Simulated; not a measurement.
## Run report: SiC, single-point calculation

The run: single-point calculation of SiC (32 atoms in the cell). Method and program: DFT PBE, scalar-relativistic, plane waves, PAW, no spin polarisation.

The structure derives from a Materials Project entry. It belongs to a series of runs on one base structure; here: the perfect crystal in a cell of 32 atoms.

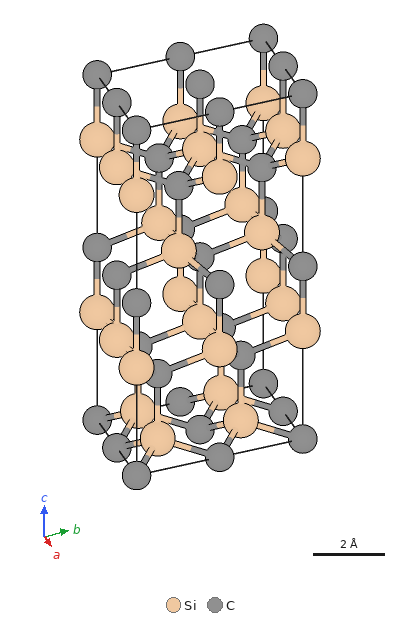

*The structure (ball-and-stick view of the cell of the calculation, seen slightly off an axis).*

Near neighbours in the crystal (not all of them lie inside the picture): Si has 4 C at 1.89 to 1.90 Å; C has 4 Si at 1.89 to 1.90 Å.

**Summary**

```tsv
quantity	value
outcome	converged
space group (tolerance 0.01 Å)	P6₃mc (186)
electrons treated	128
free energy	−14193.5590 eV
Fermi energy	10.495 eV
gap on the k-point mesh	2.20 eV
pressure	0.17 GPa
largest force (length of the vector)	0.041 eV/Å
hardware	4 threads of Intel Xeon @ 2.50GHz (Skylake/Cascade Lake), 12 GiB of memory available, shared host
wall time	3.6 s (CPU time 12 s)
peak memory	0.99 GiB
```

**Input**
```yaml
crystal:
  lattice:
    - [3.0941201754, -5.3591733602, 0.0]
    - [-6.1882403609, 5.8e-09, 0.0]
    - [0.0, 0.0, -10.1293392025]
  atoms:
    - { symbol: Si, position: [0.3333333333, 0.1666666667, 0.0621558122] }
    - { symbol: Si, position: [0.8333333333, 0.1666666667, 0.0621558122] }
    - { symbol: Si, position: [0.3333333333, 0.6666666667, 0.0621558122] }
    - { symbol: Si, position: [0.8333333333, 0.6666666667, 0.0621558122] }
    - { symbol: Si, position: [0.1666666667, 0.3333333333, 0.5621558122] }
    - { symbol: Si, position: [0.6666666667, 0.3333333333, 0.5621558122] }
    - { symbol: Si, position: [0.1666666667, 0.8333333333, 0.5621558122] }
    - { symbol: Si, position: [0.6666666667, 0.8333333333, 0.5621558122] }
    - { symbol: Si, position: [0.5, 0.5, 0.3121004434] }
    - { symbol: Si, position: [1.0, 0.5, 0.3121004434] }
    - { symbol: Si, position: [0.5, 1.0, 0.3121004434] }
    - { symbol: Si, position: [1.0, 1.0, 0.3121004434] }
    - { symbol: Si, position: [0.5, 0.0, 0.8121004434] }
    - { symbol: Si, position: [1.0, 0.0, 0.8121004434] }
    - { symbol: Si, position: [0.5, 0.5, 0.8121004434] }
    - { symbol: Si, position: [1.0, 0.5, 0.8121004434] }
    - { symbol: C, position: [0.3333333333, 0.1666666667, 0.250192554] }
    - { symbol: C, position: [0.8333333333, 0.1666666667, 0.250192554] }
    - { symbol: C, position: [0.3333333333, 0.6666666667, 0.250192554] }
    - { symbol: C, position: [0.8333333333, 0.6666666667, 0.250192554] }
    - { symbol: C, position: [0.1666666667, 0.3333333333, 0.750192554] }
    - { symbol: C, position: [0.6666666667, 0.3333333333, 0.750192554] }
    - { symbol: C, position: [0.1666666667, 0.8333333333, 0.750192554] }
    - { symbol: C, position: [0.6666666667, 0.8333333333, 0.750192554] }
    - { symbol: C, position: [0.0, 0.0, 0.4995521903] }
    - { symbol: C, position: [0.5, 0.0, 0.4995521903] }
    - { symbol: C, position: [0.0, 0.5, 0.4995521903] }
    - { symbol: C, position: [0.5, 0.5, 0.4995521903] }
    - { symbol: C, position: [0.5, 0.5, 0.9995521903] }
    - { symbol: C, position: [1.0, 0.5, 0.9995521903] }
    - { symbol: C, position: [0.5, 1.0, 0.9995521903] }
    - { symbol: C, position: [1.0, 1.0, 0.9995521903] }
basis:
  ecutwfc: 420
  xc_grid: 2
kpoints:
  mp_grid: { grid: [2, 2, 2], shift: [0.0, 0.0, 0.0] }
hamiltonian:
  xc: pbe
scf:
  occupations: { method: gaussian, width: 0.01 }
output:
  forces: true
  stress: true
  eigenvalues: true
  write_density: true
  write_potential: true
  elf: true
  volumetric_format: npy
```

Command:
```bash
dft run input.yaml --threads 4 --pin off --max-ram 8192MiB --backend cpu --events-out ev --progress --plain --runs-dir out
```

**Output**
```
Engine: dft, x86_64-unknown-linux-gnu
Pseudopotentials: kind: paw
Pseudopotential: Si, paw, valence charge 4, recommended cutoff 420 eV (normal), Si.paw
Pseudopotential: C, paw, valence charge 4, recommended cutoff 420 eV (normal), C.paw
Functional definition: PBE
  parameter kappa = 0.804
  parameter beta = 0.06672455060314922
  exchange = pbe_x(kappa = kappa, mu = beta*pi^2/3)
  correlation = pbe_c(beta = beta)
Crystal: 32 atoms, lattice volume = 335.928 Å³
Basis set: ecut = 420 eV, 6603 PW (Γ), exchange–correlation on 90×90×144 points (8 copies of the dense FFT grid, shifted against one another)
Bands: 96, of which v1, the nominal top of the filled ones, is band 64 counted from 1 (63 counted from 0)
Symmetry: 48 space group operations
Space group: P63mc (ITA 186), of the structure as read, at distance tolerance 7.0e-5 Å
k-points: 4 of 8
Non-local potential: Si, projectors of the file, l = 0: 2, l = 1: 2, l = 2: 2
Non-local potential: C, projectors of the file, l = 0: 2, l = 1: 2, l = 2: 1
PAW form: soft (Blöchl's): semilocal exchange-correlation on the pseudo side does not see the compensation charge
PAW one-centre angular grid: Si, 110 points (default); XC on 64 Gauss nodes
PAW one-centre angular grid: C, 110 points (default); XC on 64 Gauss nodes
Initial density: superposition of atomic densities (neutral atoms: chi_scale 0, normalization atom), corrected by the library's trained network
Initial wavefunctions: pseudopotential atomic-orbital guess
Functional: x = pbe(κ = 0.804, μ = 0.2195149727645171), c = pbe(β = 0.06672455060314922)
SCF iter   1: F=—  HF=-14193.554961 eV  |F-HF|=—  |Δ(HF+E_count)|=         —  Δρ=2.08e-3  dr2=6.76e-3  ethr=1.77e-3  ⟨swp⟩=6.0  Hψ=1724  notcnv=0  defer=39
preconditioner: auto → Resta (q_TF=auto, 2.323 Å⁻¹)  ε∞=4.8  [insulator: Δε(μ)=2.196 eV  Ē_g=11.831 eV  σ=0.010 eV  W_gap=1.00  n_scr=66 (ndim 8)  ℏωp=22.9 eV  f_vac=0.000  D(μ)=0.00/eV (n_scr^D=0)  ε∞_Penn≈4.8]
SCF iter   2: F=—  HF=-14193.558072 eV  |F-HF|=—  |Δ(HF+E_count)|=   3.11e-3  Δρ=1.14e-3  dr2=1.91e-3  ethr=5.28e-6  ⟨swp⟩=2.0  Hψ=653  notcnv=0  defer=104
SCF iter   3: F=—  HF=-14193.559140 eV  |F-HF|=—  |Δ(HF+E_count)|=   1.07e-3  Δρ=1.87e-4  dr2=1.18e-4  ethr=1.49e-6  ⟨swp⟩=2.5  Hψ=521  notcnv=0  defer=104
SCF iter   4: F=—  HF=-14193.559144 eV  |F-HF|=—  |Δ(HF+E_count)|=   4.51e-6  Δρ=5.56e-5  dr2=8.30e-6  ethr=9.22e-8  ⟨swp⟩=2.2  Hψ=546  notcnv=0  defer=104
SCF iter   5: F=—  HF=-14193.558975 eV  |F-HF|=—  |Δ(HF+E_count)|=   1.69e-4  Δρ=1.12e-5  dr2=5.26e-7  ethr=6.49e-9  ⟨swp⟩=2.2  Hψ=518  notcnv=0  defer=104
SCF iter   6: F=-14193.558976 eV  HF=-14193.558976 eV  |F-HF|=4.61e-9  |Δ(HF+E_count)|=   2.08e-7  Δρ=3.55e-6  dr2=3.77e-8  ethr=7.81e-11  ⟨swp⟩=16.8  Hψ=2871  notcnv=0
SCF 1 converged in 6 iterations: F = -14193.558976 eV  dr2 = 3.77e-8
  greatest PAW one-centre occupation: 0.641 electrons in one spin orbital (limit 2), on the C atom at site 23 (counted from 0), in its partial waves of l = 0
```

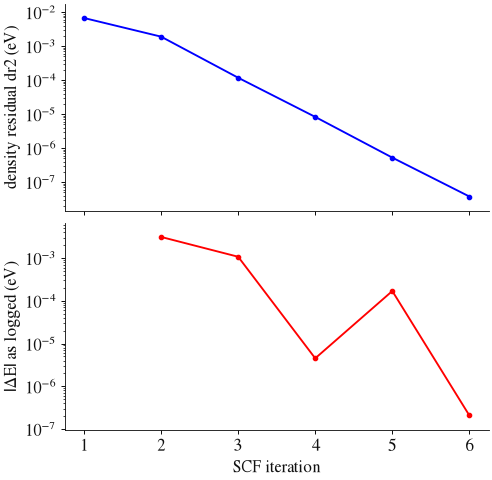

*Convergence of the self-consistent field: density residual dr2 and size of the energy change against the SCF iteration.*

The residual falls at every step.

```
SCF converged after 6 iterations
Free energy (F): -14193.558976 eV
Harris-Foulkes:  -14193.558976 eV  (|F-HF|=4.61e-9)
Internal energy: -14193.558976 eV  (E = F + TS)
E sigma→0 (E₀):  -14193.558976 eV
Fermi energy:    10.495419 eV
--- Per-component energies (eV) ---
  E_band       = 444.252150
  E_kinetic    = 2164.022583
  E_local      = -1695.946648  (includes V_loc(G=0)·N_el)
  E_nonlocal   = 825.176666
  E_hartree    = 521.492812
  E_xc         = -1684.192137
  E_vxc        = -1744.968050  (∫ρ·V_xc dr)
  E_paw        = -9792.930059  (= ΣΔE_a)
  E_vpaw       = -147.017895  (= ΣTr[D̂ρ^β])
  E_aug_tail   = 0.000194  (compensation charges beyond the density's cutoff)
  E_ewald      = -4531.182386
  E_smearing   = -0.000000  (= −TS)
  E_closure    = 0.000000  (closes the sum)
  Σ components = -14193.558976   (vs F -14193.558976, Δ=0.00e0)
--- Forces (eV/Å), atoms counted from 1 ---
  atom   1  Si    -0.00000000     0.00000000     0.03556861
  atom   2  Si    -0.00000000     0.00000000     0.03556861
  atom   3  Si    -0.00000000     0.00000000     0.03556861
  atom   4  Si    -0.00000000     0.00000000     0.03556861
  atom   5  Si     0.00000000    -0.00000000     0.03556861
  atom   6  Si     0.00000000    -0.00000000     0.03556861
  atom   7  Si     0.00000000    -0.00000000     0.03556861
  atom   8  Si     0.00000000    -0.00000000     0.03556861
  atom   9  Si     0.00000000    -0.00000000     0.03608709
  atom  10  Si     0.00000000    -0.00000000     0.03608709
  atom  11  Si     0.00000000    -0.00000000     0.03608709
  atom  12  Si     0.00000000    -0.00000000     0.03608709
  atom  13  Si    -0.00000000     0.00000000     0.03608709
  atom  14  Si    -0.00000000     0.00000000     0.03608709
  atom  15  Si    -0.00000000    -0.00000000     0.03608709
  atom  16  Si    -0.00000000     0.00000000     0.03608709
  atom  17  C     -0.00000000     0.00000000    -0.04080878
  atom  18  C     -0.00000000     0.00000000    -0.04080878
  atom  19  C     -0.00000000    -0.00000000    -0.04080878
  atom  20  C     -0.00000000     0.00000000    -0.04080878
  atom  21  C      0.00000000    -0.00000000    -0.04080878
  atom  22  C      0.00000000    -0.00000000    -0.04080878
  atom  23  C      0.00000000    -0.00000000    -0.04080878
  atom  24  C      0.00000000    -0.00000000    -0.04080878
  atom  25  C     -0.00000000     0.00000000    -0.03085034
  atom  26  C     -0.00000000    -0.00000000    -0.03085034
  atom  27  C     -0.00000000     0.00000000    -0.03085034
  atom  28  C     -0.00000000     0.00000000    -0.03085034
  atom  29  C      0.00000000    -0.00000000    -0.03085034
  atom  30  C      0.00000000    -0.00000000    -0.03085034
  atom  31  C      0.00000000     0.00000000    -0.03085034
  atom  32  C      0.00000000    -0.00000000    -0.03085034
  max |Σ_I F_I| component: 2.74e-5 eV/Å
--- Stress (GPa, compression-positive) ---
        0.604323       0.000000       0.000000
        0.000000       0.604323       0.000000
        0.000000      -0.000000      -0.691008
  P = ⅓ Tr σ = 0.1725 GPa (1.725 kbar)
--- Band table (eV) ---
  k-point 0: bands = ["-5.9854", "-4.8223", "-4.7842", "-2.6129", "-2.6129", "-2.6129", "-2.4677", "-2.0796", "-2.0796", "-2.0796", "-1.8338", "-1.8338", "-1.8338", "-1.1016", "-1.1016", "-1.1016", "0.8495", "0.9092", "0.9092", "0.9092", "1.1978", "1.1978", "1.1978", "2.3955", "2.3955", "2.3955", "2.8010", "2.8010", "2.8010", "4.5336", "4.5336", "4.5336", "5.0316", "5.0721", "5.3357", "5.3357", "5.3357", "6.1630", "6.1630", "6.1630", "7.0178", "7.0178", "7.0178", "7.0475", "7.0475", "7.0475", "7.1858", "7.1858", "7.1858", "7.8246", "7.8246", "7.8246", "8.2097", "8.2097", "8.2730", "8.2730", "8.2730", "8.6696", "8.6696", "8.8109", "8.8109", "9.3436", "9.3944", "9.3944", "11.5964", "11.5964", "11.5964", "11.7132", "11.7132", "11.7132", "13.5499", "13.5499", "13.5499", "14.0298", "14.0298", "14.0298", "14.3319", "14.6041", "14.6041", "14.6041", "14.9101", "15.1110", "15.1110", "15.1110", "15.4907", "15.5500", "16.2483", "16.2483", "16.2974", "16.2974", "16.4964", "16.4964", "16.4964", "16.6583", "16.8719", "16.8719"]
  k-point 1: bands = ["-5.6842", "-5.6842", "-3.4661", "-3.4661", "-2.4308", "-2.4308", "-2.4308", "-2.4308", "-2.4308", "-2.4308", "-1.4172", "-1.4172", "-1.4172", "-1.4172", "-1.4172", "-1.4172", "1.3683", "1.3683", "1.3683", "1.3683", "1.3683", "1.3683", "2.0641", "2.0641", "2.0641", "2.0641", "2.0641", "2.0641", "2.3349", "2.3349", "5.6008", "5.6008", "5.6008", "5.6008", "5.6008", "5.6008", "6.3943", "6.3943", "6.3943", "6.3943", "6.3943", "6.3943", "6.9093", "6.9093", "6.9093", "6.9093", "6.9093", "6.9093", "7.8470", "7.8470", "7.8470", "7.8470", "7.8470", "7.8470", "7.8514", "7.8514", "8.3526", "8.3526", "8.3526", "8.3526", "9.1879", "9.1879", "9.1879", "9.1879", "12.0039", "12.0039", "12.0039", "12.0039", "12.0039", "12.0039", "13.5481", "13.5481", "13.5481", "13.5481", "13.5481", "13.5481", "14.5398", "14.5398", "15.3845", "15.3845", "15.3845", "15.3845", "15.3845", "15.3845", "15.9838", "15.9838", "16.3480", "16.3480", "16.3480", "16.3480", "16.5580", "16.5580", "16.5580", "16.5580", "16.5580", "16.5580"]
  k-point 2: bands = ["-4.9312", "-4.9312", "-3.8123", "-3.8123", "-3.7677", "-3.7677", "-3.0136", "-3.0136", "-2.1027", "-2.1027", "-2.0372", "-2.0372", "-1.6244", "-1.6244", "-0.7990", "-0.7990", "1.7459", "1.7459", "2.1723", "2.1723", "2.2864", "2.2864", "2.5588", "2.5588", "3.5338", "3.5338", "4.1154", "4.1154", "4.1320", "4.1320", "4.2871", "4.2871", "4.4862", "4.4862", "4.8028", "4.8028", "4.8236", "4.8236", "5.7208", "5.7208", "6.1104", "6.1104", "6.2594", "6.2594", "6.3483", "6.3483", "6.8147", "6.8147", "6.8199", "6.8199", "6.9620", "6.9620", "7.2849", "7.2849", "7.4249", "7.4249", "7.7371", "7.7371", "7.7782", "7.7782", "8.5631", "8.5631", "8.8455", "8.8455", "13.0119", "13.0119", "13.1181", "13.1181", "13.6361", "13.6361", "13.8703", "13.8703", "14.1570", "14.1570", "14.3764", "14.3764", "15.4368", "15.4368", "15.7238", "15.7238", "15.9646", "15.9646", "16.0470", "16.0470", "16.9162", "16.9162", "16.9975", "16.9975", "17.0161", "17.0161", "17.0234", "17.0234", "17.2956", "17.2956", "17.7649", "17.7649"]
  k-point 3: bands = ["-4.6392", "-4.6392", "-4.6392", "-4.6392", "-2.7628", "-2.7628", "-2.7628", "-2.7628", "-2.5246", "-2.5246", "-2.5246", "-2.5246", "-1.2088", "-1.2088", "-1.2088", "-1.2088", "2.0686", "2.0686", "2.0686", "2.0686", "2.8901", "2.8901", "2.8901", "2.8901", "3.0194", "3.0194", "3.0194", "3.0194", "4.6811", "4.6811", "4.6811", "4.6811", "4.7895", "4.7895", "4.7895", "4.7895", "5.2086", "5.2086", "5.2086", "5.2086", "5.8612", "5.8612", "5.8612", "5.8612", "5.9255", "5.9255", "5.9255", "5.9255", "7.1754", "7.1754", "7.1754", "7.1754", "7.7459", "7.7459", "7.7459", "7.7459", "8.1259", "8.1259", "8.1259", "8.1259", "8.4801", "8.4801", "8.4801", "8.4801", "13.2607", "13.2607", "13.2607", "13.2607", "13.2835", "13.2835", "13.2835", "13.2835", "14.8623", "14.8623", "14.8623", "14.8623", "15.0529", "15.0529", "15.0529", "15.0529", "16.0647", "16.0647", "16.0647", "16.0647", "16.2528", "16.2528", "16.2528", "16.2528", "17.6300", "17.6300", "17.6300", "17.6300", "17.6622", "17.6622", "17.6622", "17.6622"]
```

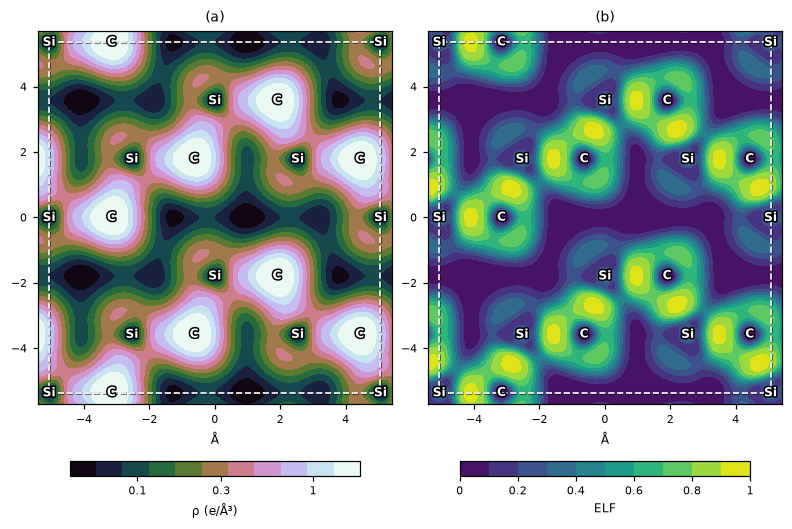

*(a) valence pseudo-density; (b) ELF on the (110) plane of the calculation cell.*

Atoms in the plane: Si and C. Away from the nuclei the density in this plane falls to 0.04 e/Å³ at its lowest. In a PAW calculation such maps are meaningful between the atoms, not at the nuclei.

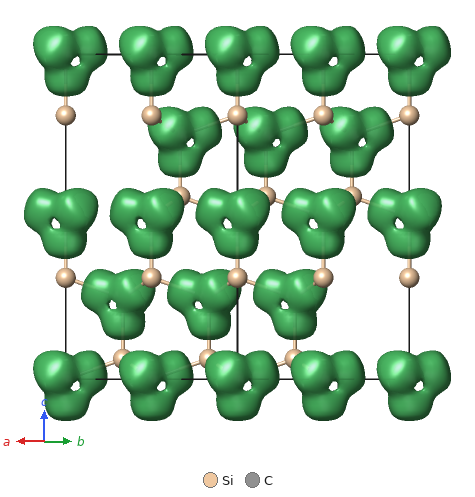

*Isosurface of the electron localisation function at 0.7 (green), seen along [110]. Only the valence region is drawn (cores and ρ < 0.01 e/Å³ removed). Sticks mark near contacts. The outline is the calculation cell.*

Along the contacts the grid gives the following. Si–C (1.89 Å): the ELF peaks at about 0.95 between the atoms, which marks a covalent bond.
